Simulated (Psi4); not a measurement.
**C5H6 (cyclopentadiene): TPSS/6-31G(d) (spherical functions)**

What is the vertical singlet–triplet gap of C5H6 (cyclopentadiene) at TPSS/6-31G* (spherical functions)? 

The results are computed with Psi4 1.11.

1 further run of the same task is left out (set aside as unsound or not needed).

**Experimental background.**

NIST CCCBDB quotes, for the gas: dipole moment 0.42 D.

How close the calculation comes is told below.

**1. The structure to begin with**

The species is C5H6 (11 atoms), meant as a singlet with charge 0. SMILES: `C1=CCC=C1`. The coordinates come from a PBE0-D4/def2-TZVP relaxation.

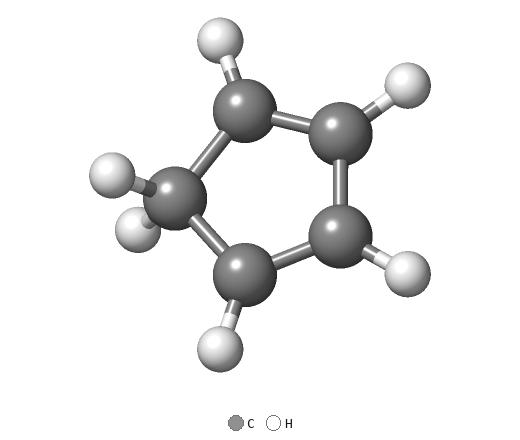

Viewed from a chosen angle; carbon grey, hydrogen white.

**2. Energy and gradient at TPSS/6-31G(d) (spherical functions)**

input.inp

```
memory 1600 mb

molecule {
  0 1
  C
  C 1 R2
  C 2 R3 1 A3
  C 3 R4 2 A4 1 D4
  C 4 R5 3 A5 2 D5
  H 1 R6 2 A6 3 D6
  H 2 R7 1 A7 6 D7
  H 3 R8 2 A8 7 D8
  H 3 R9 8 A9 2 D9
  H 4 R10 5 A10 1 D10
  H 5 R11 4 A11 10 D11

  R2 = 1.342102
  R3 = 1.492525
  A3 = 109.07133
  R4 = 1.492526
  A4 = 103.42467
  D4 = 0.03115
  R5 = 1.342102
  A5 = 109.07015
  D5 = -0.01613
  R6 = 1.082399
  A6 = 126.12314
  D6 = 179.96543
  R7 = 1.08126
  A7 = 126.81231
  D7 = -0.01179
  R8 = 1.097976
  A8 = 111.96016
  D8 = 59.28818
  R9 = 1.098072
  A9 = 105.79836
  D9 = 122.18419
  R10 = 1.081241
  A10 = 126.81204
  D10 = 179.97972
  R11 = 1.082452
  A11 = 126.12143
  D11 = 0.0085
  symmetry c1
  no_reorient
  no_com
}

set {
  basis                6-31G*
  puream               true
  e_convergence        1e-09
  d_convergence        1e-08
  scf_type             pk
  dft_radial_points    99
  dft_spherical_points 590
}

e_tot, wfn = gradient("tpss", return_wfn=True)
oeprop(wfn, "LOWDIN_CHARGES", "QUADRUPOLE", "WIBERG_LOWDIN_INDICES")
```

The run is started by

```sh
$ psi4 -n 1 input.inp input.out
```

input.out:

```text
[...]
  Running in c1 symmetry.
[...]
  Nuclear repulsion =  157.413910883216829
[...]
  Multiplicity = 1
[...]
  Nalpha       = 18
  Nbeta        = 18
[...]
    Number of basis functions: 82
[...]
   @RKS iter   1:  -193.73560155346172    3.39838e-02   1.00486e-02 ADIIS/DIIS
[...]
   @RKS iter  12:  -194.13383816093625   -9.66338e-13   1.63772e-09 DIIS
[...]
    Orbital Energies [Eh]
    ---------------------
    Doubly Occupied:
       1A     -9.993909     2A     -9.983022     3A     -9.982872
       4A     -9.981237     5A     -9.981229     6A     -0.789387
       7A     -0.644336     8A     -0.641858     9A     -0.498765
      10A     -0.478796    11A     -0.464576    12A     -0.392149
      13A     -0.348219    14A     -0.325094    15A     -0.313374
      16A     -0.313052    17A     -0.261889    18A     -0.182042
[...]
  @RKS Final Energy:  -194.13383816093625
   => Energetics <=
    Nuclear Repulsion Energy =            157.4139108832168290
    One-Electron Energy =                -571.7210081554615044
    Two-Electron Energy =                 249.6283746476113379
    DFT Exchange-Correlation Energy =     -29.4551155363029160
    Empirical Dispersion Energy =           0.0000000000000000
    VV10 Nonlocal Energy =                  0.0000000000000000
    Total Energy =                       -194.1338381609362500
[...]
  -Total Gradient:
     Atom            X                  Y                   Z
    ------   -----------------  -----------------  -----------------
       1       -0.000024424536    -0.005277416297     0.011261791904
       2        0.000067811331    -0.007250656018    -0.010807002286
       3       -0.000136088155     0.002497126667    -0.007171579523
       4        0.000033429021     0.012380513000    -0.003961231209
       5        0.000045078588    -0.002853481311     0.012142537252
       6       -0.000019120156    -0.003000453461     0.002799187265
       7        0.000008465679    -0.002932276333    -0.002730310419
       8        0.002939438111     0.000914475932    -0.002620556421
       9       -0.002891267059     0.000917098930    -0.002623244436
      10       -0.000007128574     0.004006801121    -0.000316699516
      11       -0.000016190097     0.000599759404     0.004023388788
[...]
 Multipole Moments:
 ------------------------------------------------------------------------------------
     Multipole            Electronic (a.u.)      Nuclear  (a.u.)        Total (a.u.)
 ------------------------------------------------------------------------------------
 L = 1.  Multiply by 2.5417464519 to convert [e a0] to [Debye]
 Dipole X            :          0.0003585           -0.0006390           -0.0002804
 Dipole Y            :          0.3434783           -0.4048860           -0.0614077
 Dipole Z            :         -0.9854187            1.1616506            0.1762319
 Magnitude           :                                                    0.1866244
 L = 2.  Multiply by 1.3450342976 to convert [e a0^2] to [Debye ang]
 Quadrupole XX       :        -29.2074316            5.4776801          -23.7297515
 Quadrupole XY       :          0.0406886           -0.0414650           -0.0007764
[...]
```

Run time: 57 s. Hardware: 1 thread of Intel Xeon Platinum 8488C (Sapphire Rapids), shared host; peak memory 0.98 GiB.

**3. The triplet, same level**

c5h6.dat

```
memory 1600 MB

molecule m {
  0 3
  C     -1.190900     0.435600    -0.253200
  C     -0.728000     0.015400     0.934400
  C      0.696000    -0.404800     0.781800
  C      0.975900    -0.162000    -0.664000
  C     -0.129400     0.325400    -1.248800
  H     -2.189500     0.800700    -0.455900
  H     -1.275300    -0.023600     1.866100
  H      0.845500    -1.456900     1.058000
  H      1.366100     0.173100     1.432000
  H      1.927600    -0.357200    -1.138600
  H     -0.232600     0.597500    -2.291400
  symmetry c1
}

set globals {
  basis 6-31G*
  reference uks
  puream true
  e_convergence 1e-09
  d_convergence 1e-08
  scf_type pk
  dft_radial_points 99
  dft_spherical_points 590
  maxiter 200
}

energy_value, wavefunction = gradient('tpss', return_wfn=True)
oeprop(wavefunction, 'LOWDIN_CHARGES', 'MAYER_INDICES', 'WIBERG_LOWDIN_INDICES', title='TPSS')
print_variables()
```

The run is started by

```sh
$ psi4 c5h6.dat c5h6.out -n 1
```

c5h6.out, shortened:

```text
[...]
  Running in c1 symmetry.
[...]
  Nuclear repulsion =  157.413912324004343
[...]
  Multiplicity = 3
[...]
  Nalpha       = 19
  Nbeta        = 17
[...]
    Number of basis functions: 82
[...]
   @UKS iter   1:  -193.64112887729661    1.28457e-01   9.74816e-03 DIIS/ADIIS
[...]
   @UKS iter  13:  -194.01817323361558   -4.17799e-12   6.14906e-09 DIIS
[...]
   @S^2 Observed:                2.006678584E+00
[...]
  @UKS Final Energy:  -194.01817323361558
   => Energetics <=
    Nuclear Repulsion Energy =            157.4139123240043432
    One-Electron Energy =                -571.4346992070265969
    Two-Electron Energy =                 249.5057408811891833
    DFT Exchange-Correlation Energy =     -29.5031272317825284
    Empirical Dispersion Energy =           0.0000000000000000
    VV10 Nonlocal Energy =                  0.0000000000000000
    Total Energy =                       -194.0181732336155846
[...]
 Multipole Moments:
[...]
  -Total Gradient:
     Atom            X                  Y                   Z
    ------   -----------------  -----------------  -----------------
       1        0.001317496858    -0.030943622609     0.132935516991
       2       -0.029120335565     0.027316332839    -0.078360713884
       3       -0.017965057899     0.010273046287    -0.020296257052
       4       -0.073050106270     0.031886945720    -0.037147271542
       5        0.128436622983    -0.044149914543     0.013752884661
       6        0.002666843897    -0.001498752399     0.002782653757
       7        0.001155636998     0.000474010629    -0.003692866453
       8       -0.004509772348     0.008531565649    -0.005747728223
       9       -0.007684179653    -0.001405088857    -0.008035463295
      10       -0.003690138151     0.000981451088     0.000847357822
      11        0.002440016285    -0.001464303465     0.002958776818
[...]
```

It took 90 s on 1 thread of Intel Xeon Platinum 8488C (Sapphire Rapids), shared host; peak memory 0.98 GiB.

**4. Results**

At TPSS/6-31G* (spherical functions):

| quantity | value |
| --- | --- |
| singlet: total energy | -194.13384 Eh |
| singlet: dipole moment | 0.47 D |
| singlet: HOMO energy | -4.95 eV |
| singlet: LUMO energy | -0.88 eV |
| singlet: HOMO–LUMO gap | 4.07 eV |
| singlet: largest force on an atom | 0.669 eV/Å |
| triplet: total energy | -194.01817 Eh |
| triplet: dipole moment | 0.01 D |
| triplet: HOMO energy (highest over α and β) | -1.88 eV |
| triplet: ⟨S²⟩ | 2.007 |
| triplet: largest force on an atom | 7.020 eV/Å |
| vertical energy of the triplet above the singlet | 3.147 eV |

**Reading.** At this shape the triplet lies 3.15 eV (304 kJ/mol) above the singlet. The largest force (singlet) is 0.67 eV/Å: the shape isn't a stationary point for this species at this level. At TPSS/6-31G*: The measured dipole moment is 0.42 D (NIST CCCBDB); the computed value is 0.05 D (13 %) too high.
